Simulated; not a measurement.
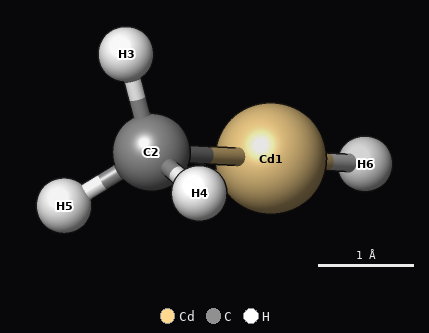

*The structure (ball-and-stick view, seen at an oblique angle; atoms are numbered from 1 in the order of the input). Sticks mark near contacts.*

Bond lengths as drawn: Cd–H 1.67 Å, C–Cd 2.11 Å and C–H 1.09 Å.

## Single-point calculation of CH₄Cd (charge +1)

- system: CH₄Cd, charge +1, multiplicity 2
- method: ROKS wB97/STO-3G

The geometry comes from this level: r2SCAN-D4/def2-TZVP.

The program's output
```
Functional definition: wB97
  name "wB97"
  cite "Chai & Head-Gordon, J. Chem. Phys. 128, 084106 (2008) doi:10.1063/1.2834918"
  cite "Becke, J. Chem. Phys. 107, 8554 (1997) doi:10.1063/1.475007"
  parameter omega = 0.4/bohr
  parameter cx1 = 1.13116
  parameter cx2 = -2.74915
  parameter cx3 = 12.0900
  parameter cx4 = -5.71642
  parameter css1 = -2.55352
  parameter css2 = 11.8926
  parameter css3 = -26.9452
  parameter css4 = 17.0927
  parameter cos1 = 3.99051
  parameter cos2 = -17.0066
  parameter cos3 = 1.07292
  parameter cos4 = 8.88211
  # The coefficients of nought are those of the uniform gas.
  exchange = spin_sum(e_x_unif_sr(omega)*poly(b97_u_x, 1, cx1, cx2, cx3, cx4)) + exact_x_lr(omega)
  correlation = spin_sum(e_c_pw_same_spin*poly(b97_u_same, 1, css1, css2, css3, css4))
      + integral(e_c_pw_opposite_spin*poly(b97_u_opposite, 1, cos1, cos2, cos3, cos4))
these checks for a lower state are left out or cut short: starts
670 factors; integrals over basis functions are off by at most 4.7e-9 eV
216 factors; integrals over basis functions are off by at most 2.0e-9 eV
mean field evaluation 1: about -148391.6123 eV, gradient 4.0e1 eV
mean field evaluation 2: about -148391.5570 eV, gradient 4.0e1 eV
mean field evaluation 4: about -148399.2454 eV, gradient 1.0e1 eV
mean field evaluation 8: about -148399.8380 eV, gradient 8.1e-1 eV
mean field evaluation 16: about -148399.9442 eV, gradient 4.7e-2 eV
mean field evaluation 32: about -148399.9443 eV, gradient 1.2e-6 eV
mean field -148399.94425172 eV, -5453.5973621558 hartree, gradient 2.4e-8 eV, S^2 0.750000; 0 other end points of the search recorded, 0 dependent functions left out
reference -148399.94425116 eV, -5453.5973621350 hartree; 29, 28 occupied and 7, 8 virtual orbitals, 670 factors
Total energy: -148399.94425116 eV, -5453.5973621350 hartree
Checks for a lower state left out: starts
```

This output came from the following input.

Input file
```yaml
crystal:
  periodic: [false, false, false]
  atoms:
    - {symbol: Cd, position_ang: [-0.006520, 0.004801, -1.320034]}
    - {symbol: C, position_ang: [0.004137, -0.001746, 0.789430]}
    - {symbol: H, position_ang: [-0.446272, 0.914872, 1.176156]}
    - {symbol: H, position_ang: [1.026703, -0.068828, 1.167050]}
    - {symbol: H, position_ang: [-0.561583, -0.852649, 1.175632]}
    - {symbol: H, position_ang: [-0.016464, 0.003549, -2.988243]}
basis:
  gaussian: {orbitals: STO-3G}
total_charge: 1
magnetization: {spin_polarized: false, initial_magnetization: 1}
hamiltonian: {xc: {name: wB97}}
accuracy: high
scf: {omitted_lower_state_checks: [starts]}
```

Run as:
```bash
dft run in.yaml --threads 4 --pin off --events-out ev --progress --plain --max-ram 3916MiB
```

Summary

```json
{"quantity": "outcome", "value": "converged"}
{"quantity": "total energy", "value": "−148399.9443 eV"}
{"quantity": "⟨S²⟩", "value": "0.750"}
{"quantity": "SCF solution under orbital rotations", "value": "stable"}
{"quantity": "hardware", "value": "4 threads of Arm Neoverse V1, 23 GiB of memory available, shared host"}
{"quantity": "wall time", "value": "11 s (CPU time 39 s)"}
{"quantity": "peak memory", "value": "0.56 GiB"}
```
